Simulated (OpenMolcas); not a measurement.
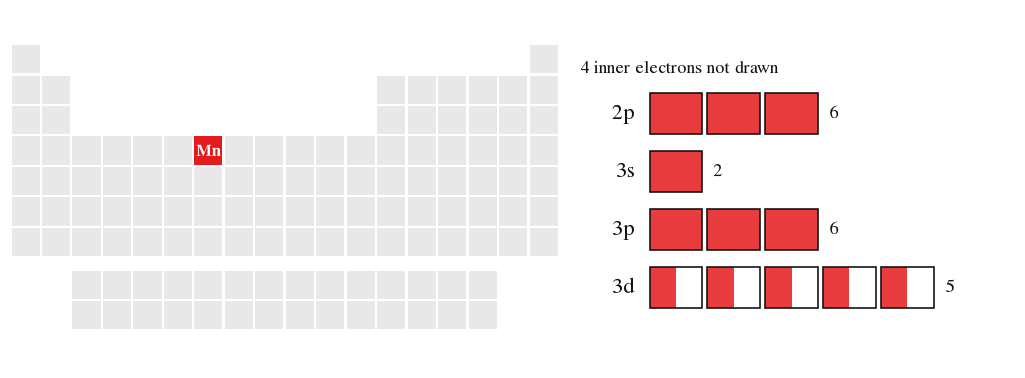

Left, the place of manganese in the periodic table; right, the outer shells of the leading configuration of the lowest level: a box for each of the 2l + 1 orbitals, shaded by the share of the shell that is filled, with the electron count at the right.

# Multiconfigurational calculation: Mn²⁺ (part 1 of 2)

Mn²⁺, among 6 point charges of −1.5 e at 1.83 Å, trigonal antiprism (D3d), axial distortion 0.91, whose field is part of the energies. Computed at this level: state-averaged CASSCF, active space 5 electrons in the shell 3d, basis ANO-RCC-VTZP, DKH2 scalar Hamiltonian, spin-orbit coupling by RASSI with atomic mean-field integrals (OpenMolcas).

Key numbers:

- outcome: converged
- energy of the lowest spin-free term: −1161.82535 hartree
- energy of the lowest spin-orbit level: −1161.82542 hartree
- largest spread among components of a term: 0.0 cm⁻¹
- hardware: 1 thread of Arm Neoverse V2, 24 GiB of memory available, shared host
- wall time: 22 s

Notes:

Without dynamic correlation the splittings between terms come out too large, often by 20 to 50 %. Limits: point charges lack covalency, field too small at true ligand charges; small active space favours high spin, ground spin may be wrong.

Input:
```
&GATEWAY
Coord
1

Mn 0.0 0.0 0.0
Basis=ANO-RCC-VTZP
Group=XYZ
NoMove
AngMom=0.0 0.0 0.0
AMFI
XField
3 Angstrom 0
0.000000 1.397941 1.180958 -1.500000
1.210652 -0.698970 1.180958 -1.500000
1.210652 0.698970 -1.180958 -1.500000
&SEWARD
&RASSCF
FileOrb=start.orb
Symmetry=1
Spin=6
nActEl=5 0 0
Inactive=3 6
Ras2=5 0
CIRoot=1 1 1
SDav=1
CIMx=300
Iter=120 100
PrWF=0.3
OrbListing=Nothing
MaxOrb=0
SupSym
1
15 4 5 6 7 8 12 13 14 15 16 17 18 19 20 21
0
>>> COPY $Project.JobIph JOB001
&RASSCF
FileOrb=start.orb
Symmetry=1
Spin=4
nActEl=5 0 0
Inactive=3 6
Ras2=5 0
CIRoot=24 24 1
SDav=24
CIMx=300
Iter=120 100
PrWF=0.3
OrbListing=Nothing
MaxOrb=0
SupSym
1
15 4 5 6 7 8 12 13 14 15 16 17 18 19 20 21
0
>>> COPY $Project.JobIph JOB002
&RASSCF
FileOrb=start.orb
Symmetry=1
Spin=2
nActEl=5 0 0
Inactive=3 6
Ras2=5 0
CIRoot=75 75 1
SDav=75
CIMx=300
Iter=120 100
PrWF=0.3
OrbListing=Nothing
MaxOrb=0
SupSym
1
15 4 5 6 7 8 12 13 14 15 16 17 18 19 20 21
0
>>> COPY $Project.JobIph JOB003
&RASSI
NrOfJobIphs=3 1 24 75
1
1 2 3 4 5 6 7 8 9 10 11 12 13 14 15 16 17 18 19 20 21 22 23 24
1 2 3 4 5 6 7 8 9 10 11 12 13 14 15 16 17 18 19 20 21 22 23 24 25 26 27
28 29 30 31 32 33 34 35 36 37 38 39 40 41 42 43 44 45 46 47 48 49 50 51
52 53 54 55 56 57 58 59 60 61 62 63 64 65 66 67 68 69 70 71 72 73 74 75
IphNames
JOB001
JOB002
JOB003
EJob
SpinOrbit
DIPRint=1.0
SOCoupling=1000.0
Subsets=2
Property=9
'ANGMOM' 1 'ANGMOM' 2 'ANGMOM' 3 'MLTPL  1' 1 'MLTPL  1' 2 'MLTPL  1' 3
'AMFI' 1 'AMFI' 2 'AMFI' 3
SOProperty=3
'ANGMOM' 1 'ANGMOM' 2 'ANGMOM' 3
```

The file start.orb holds starting orbitals from an earlier step. A driver script formed the levels outside the program, from RASSI's spin-orbit matrix and the active-space energies, averaged over the components of each term or state.

Launched with:
```bash
OMP_NUM_THREADS=1 MOLCAS_MEM=1689 MOLCAS_PROJECT=a pymolcas a.inp > a.log  # once for each step of the input, in one work folder
```

The program's output (extracts):
```
--- SEWARD ---
Basis set label: MN.ANO-RCC...6S5P3D2F1G.

      Electronic valence basis set:
      ------------------
      Associated Effective Charge  25.000000 au
      Associated Actual Charge     25.000000 au
      Nuclear Model: Point charge

      Shell  nPrim  nBasis  Cartesian Spherical Contaminant
         s      21       6        X
         p      15       5        X
         d      10       3                 X
         f       6       2                 X
         g       4       1                 X
                  Relativistic Douglas-Kroll-Hess integrals:
                    - DKH order of Hamiltonian: 2
                    - DKH order of Properties : 0
                  Atomic mean-field integrals
--- RASSCF ---
Wave function specifications:
      -----------------------------

      Number of closed shell electrons          18
      Number of electrons in active shells       5
      Max number of holes in RAS1 space          0
      Max nr of electrons in RAS3 space          0
      Number of inactive orbitals                9
      Number of active orbitals                  5
      Number of secondary orbitals              45
      Spin quantum number                      2.5
      State symmetry                             1
Orbital specifications:
      -----------------------

      Symmetry species                           1   2
                                                ag  au
      Frozen orbitals                            0   0
      Inactive orbitals                          3   6
      Active orbitals                            5   0
      RAS1 orbitals                              0   0
      RAS2 orbitals                              5   0
      RAS3 orbitals                              0   0
      Secondary orbitals                        22  23
      Deleted orbitals                           0   0
      Number of basis functions                 30  29
      Number of CSFs                             1
      Number of root(s) required                 1
      Iter CI   SX   CI       RASSCF       Energy    max ROT     max BLB   max BLB  Level Ln srch  Step   QN
          iter iter root      energy       change     param      element    value   shift minimum  type update
 Nr of preliminary CI iterations:   1
      Total energies have been shifted. Add                -1000.00 au
        1   1   17    1  -161.79708624    0.00E+00   1.18E-01*   7  15 1  1.08E-01*  0.00   0.00    SX    NO
        2   1   20    1  -161.81255650   -1.55E-02*  1.25E-01*   5  11 2  1.13E-01*  0.00   0.00    SX    NO
        3   1   16    1  -161.79365565    1.89E-02* -1.36E-01*   4  10 2 -1.31E-01*  0.00   0.00    SX    NO
        4   1   21    1  -161.80392935   -1.03E-02*  1.66E-01*   5  11 2  1.46E-01*  0.00   0.00    SX    NO
        5   1   15    1  -161.76622654    3.77E-02*  5.34E-02    5  11 2 -1.80E-01*  0.00   0.39    LS   YES
        6   1   17    1  -161.81198022   -4.58E-02* -6.95E-02    5  11 2 -6.82E-02*  0.00   1.89    SX   YES
        7   1   19    1  -161.82368985   -1.17E-02*  2.04E-02    5  11 2  4.47E-02*  0.00   0.75    QN   YES
        8   1   17    1  -161.82521241   -1.52E-03* -5.85E-03    4  12 1  5.01E-03*  0.00   0.82    QN   YES
        9   1   13    1  -161.82533965   -1.27E-04* -7.30E-04    6  12 2 -1.83E-03*  0.00   1.07    QN   YES
       10   1   13    1  -161.82534578   -6.13E-06*  2.23E-04    6  12 2  5.99E-04*  0.00   0.85    QN   YES
       11   1   12    1  -161.82534608   -2.98E-07* -9.17E-05    4  10 2  5.24E-05   0.00   0.99    QN   YES
       12   1    9    1  -161.82534608   -4.29E-09   4.34E-05    6  12 2 -2.60E-05   0.00   0.60    QN   YES
      Convergence after 12 iterations
       13   1    9    1  -161.82534608   -4.09E-09   4.34E-05    7  20 1 -4.04E-06   0.00   0.60    QN   YES
      Natural orbitals and occupation numbers for root  1
      sym 1:   1.000000   1.000000   1.000000   1.000000   1.000000
::    RASSCF root number  1 Total energy:  -1161.82534608
--- RASSCF ---
Wave function specifications:
      -----------------------------

      Number of closed shell electrons          18
      Number of electrons in active shells       5
      Max number of holes in RAS1 space          0
      Max nr of electrons in RAS3 space          0
      Number of inactive orbitals                9
      Number of active orbitals                  5
      Number of secondary orbitals              45
      Spin quantum number                      1.5
      State symmetry                             1
Orbital specifications:
      -----------------------

      Symmetry species                           1   2
                                                ag  au
      Frozen orbitals                            0   0
      Inactive orbitals                          3   6
      Active orbitals                            5   0
      RAS1 orbitals                              0   0
      RAS2 orbitals                              5   0
      RAS3 orbitals                              0   0
      Secondary orbitals                        22  23
      Deleted orbitals                           0   0
      Number of basis functions                 30  29
      Number of CSFs                            24
      Number of root(s) required                24
      Iter CI   SX   CI       RASSCF       Energy    max ROT     max BLB   max BLB  Level Ln srch  Step   QN
          iter iter root      energy       change     param      element    value   shift minimum  type update
 Nr of preliminary CI iterations:   1
      Total energies have been shifted. Add                -1000.00 au
        1   1   13    0  -161.64130357    0.00E+00   5.04E-02    6  14 1 -2.21E-02*  0.00   0.00    SX    NO
        2   1   17    0  -161.64020067    1.10E-03* -5.56E-02    4  11 2 -4.57E-02*  0.00   0.00    SX    NO
        3   1   19    0  -161.63931663    8.84E-04* -7.45E-02    5  10 2  5.45E-02*  0.00   0.00    SX    NO
        4   1   17    0  -161.63407202    5.24E-03* -8.74E-02    4  11 2 -7.55E-02*  0.00   0.00    SX    NO
        5   1   19    0  -161.63360318    4.69E-04* -5.85E-02    4  11 2  9.16E-02*  0.00   0.48    SX   YES
        6   1   17    0  -161.64257195   -8.97E-03* -1.11E-02    4  11 2 -1.38E-02*  0.00   0.79    QN   YES
        7   1   15    0  -161.64334850   -7.77E-04* -1.06E-02    6  12 2 -6.75E-03*  0.00   1.47    SX   YES
        8   1   17    0  -161.64331368    3.48E-05* -8.62E-03    4  11 2  9.80E-03*  0.00   0.46    SX   YES
        9   1   15    0  -161.64340431   -9.06E-05* -3.05E-03    5  10 2 -5.34E-03*  0.00   0.63    QN   YES
       10   1   12    0  -161.64345089   -4.66E-05* -2.35E-04    4  12 1  1.90E-04*  0.00   1.06    QN   YES
       11   1    8    0  -161.64345104   -1.56E-07*  2.02E-05    4  17 1 -2.09E-05   0.00   0.96    QN   YES
       12   1    7    0  -161.64345104   -1.29E-09   2.21E-06    6  12 2  8.11E-06   0.00   0.90    QN   YES
      Convergence after 12 iterations
       13   1    7    0  -161.64345104   -5.14E-11   2.21E-06    5  10 2  4.64E-07   0.00   0.90    QN   YES
      Natural orbitals and occupation numbers for root  1
      sym 1:   1.446448   0.553552   1.000000   0.553546   1.446454
      Natural orbitals and occupation numbers for root  2
      sym 1:   1.309906   0.392061   1.585792   0.690094   1.022148
      Natural orbitals and occupation numbers for root  3
      sym 1:   1.347207   0.661064   1.005793   0.414283   1.571653
::    RASSCF root number  1 Total energy:  -1161.70422353
::    RASSCF root number  2 Total energy:  -1161.70171818
::    RASSCF root number  3 Total energy:  -1161.70171817
::    RASSCF root number  4 Total energy:  -1161.69426506
::    RASSCF root number  5 Total energy:  -1161.68610760
::    RASSCF root number  6 Total energy:  -1161.68610759
::    RASSCF root number  7 Total energy:  -1161.68484183
::    RASSCF root number  8 Total energy:  -1161.68484183
::    RASSCF root number  9 Total energy:  -1161.68080801
::    RASSCF root number 10 Total energy:  -1161.66053401
::    RASSCF root number 11 Total energy:  -1161.66053400
::    RASSCF root number 12 Total energy:  -1161.65386424
::    RASSCF root number 13 Total energy:  -1161.65059741
::    RASSCF root number 14 Total energy:  -1161.65059740
::    RASSCF root number 15 Total energy:  -1161.64955017
::    RASSCF root number 16 Total energy:  -1161.63476130
::    RASSCF root number 17 Total energy:  -1161.63476129
::    RASSCF root number 18 Total energy:  -1161.58413315
::    RASSCF root number 19 Total energy:  -1161.58413314
::    RASSCF root number 20 Total energy:  -1161.58189143
::    RASSCF root number 21 Total energy:  -1161.57106733
::    RASSCF root number 22 Total energy:  -1161.56782391
::    RASSCF root number 23 Total energy:  -1161.56782389
::    RASSCF root number 24 Total energy:  -1161.56612056
--- RASSCF ---
Wave function specifications:
      -----------------------------

      Number of closed shell electrons          18
      Number of electrons in active shells       5
      Max number of holes in RAS1 space          0
      Max nr of electrons in RAS3 space          0
      Number of inactive orbitals                9
      Number of active orbitals                  5
      Number of secondary orbitals              45
      Spin quantum number                      0.5
      State symmetry                             1
Orbital specifications:
      -----------------------

      Symmetry species                           1   2
                                                ag  au
      Frozen orbitals                            0   0
      Inactive orbitals                          3   6
      Active orbitals                            5   0
      RAS1 orbitals                              0   0
      RAS2 orbitals                              5   0
      RAS3 orbitals                              0   0
      Secondary orbitals                        22  23
      Deleted orbitals                           0   0
      Number of basis functions                 30  29
      Number of CSFs                            75
      Number of root(s) required                75
      Iter CI   SX   CI       RASSCF       Energy    max ROT     max BLB   max BLB  Level Ln srch  Step   QN
          iter iter root      energy       change     param      element    value   shift minimum  type update
 Nr of preliminary CI iterations:   1
      Total energies have been shifted. Add                -1000.00 au
        1   1   12    0  -161.53562881    0.00E+00   2.92E-02    6  14 1 -1.30E-02*  0.00   0.00    SX    NO
        2   1   17    0  -161.53537838    2.50E-04* -3.32E-02    4  11 2 -2.74E-02*  0.00   0.00    SX    NO
        3   1   17    0  -161.53490175    4.77E-04*  4.39E-02    4  11 2  3.33E-02*  0.00   0.00    SX    NO
        4   1   17    0  -161.53338566    1.52E-03*  5.39E-02    4  11 2 -4.54E-02*  0.00   0.00    SX    NO
        5   1   18    0  -161.53239422    9.91E-04* -4.11E-02    4  11 2  5.69E-02*  0.00   0.46    SX   YES
        6   1   16    0  -161.53581173   -3.42E-03*  1.00E-02    4  11 2 -1.78E-02*  0.00   0.72    QN   YES
        7   1   15    0  -161.53640841   -5.97E-04*  3.45E-03    5  10 2 -3.48E-03*  0.00   1.29    QN   YES
        8   1   11    0  -161.53643959   -3.12E-05* -2.89E-04    4  17 1 -1.64E-04*  0.00   0.93    QN   YES
        9   1    8    0  -161.53643980   -2.17E-07*  2.99E-05    6  12 2  6.05E-05   0.00   0.93    QN   YES
       10   1    6    0  -161.53643981   -3.82E-09   4.33E-06    6  12 2 -8.19E-06   0.00   0.90    QN   YES
      Convergence after 10 iterations
       11   1    6    0  -161.53643981   -1.20E-10   4.33E-06    5  10 2  8.39E-07   0.00   0.90    QN   YES
      Natural orbitals and occupation numbers for root  1
      sym 1:   1.860694   0.139951   1.860694   0.139951   0.998709
      Natural orbitals and occupation numbers for root  2
      sym 1:   0.174984   1.831025   1.012119   1.847243   0.134630
      Natural orbitals and occupation numbers for root  3
      sym 1:   0.143918   0.165314   1.848373   1.012568   1.829828
::    RASSCF root number  1 Total energy:  -1161.65124314
::    RASSCF root number  2 Total energy:  -1161.64898236
::    RASSCF root number  3 Total energy:  -1161.64898235
::    RASSCF root number  4 Total energy:  -1161.63963612
::    RASSCF root number  5 Total energy:  -1161.63632757
::    RASSCF root number  6 Total energy:  -1161.63632757
::    RASSCF root number  7 Total energy:  -1161.63585352
::    RASSCF root number  8 Total energy:  -1161.63526744
::    RASSCF root number  9 Total energy:  -1161.63286210
::    RASSCF root number 10 Total energy:  -1161.63286210
::    RASSCF root number 11 Total energy:  -1161.62773544
::    RASSCF root number 12 Total energy:  -1161.62773543
::    RASSCF root number 13 Total energy:  -1161.62217170
::    RASSCF root number 14 Total energy:  -1161.61177541
::    RASSCF root number 15 Total energy:  -1161.61177541
::    RASSCF root number 16 Total energy:  -1161.61014156
::    RASSCF root number 17 Total energy:  -1161.60786444
::    RASSCF root number 18 Total energy:  -1161.60786444
::    RASSCF root number 19 Total energy:  -1161.60159598
::    RASSCF root number 20 Total energy:  -1161.60159596
::    RASSCF root number 21 Total energy:  -1161.59534593
::    RASSCF root number 22 Total energy:  -1161.58969027
::    RASSCF root number 23 Total energy:  -1161.58969024
::    RASSCF root number 24 Total energy:  -1161.58852396
::    RASSCF root number 25 Total energy:  -1161.58760099
::    RASSCF root number 26 Total energy:  -1161.58549256
::    RASSCF root number 27 Total energy:  -1161.58485421
::    RASSCF root number 28 Total energy:  -1161.58485421
::    RASSCF root number 29 Total energy:  -1161.57533642
::    RASSCF root number 30 Total energy:  -1161.57533641
```

(Continued in part 2.)
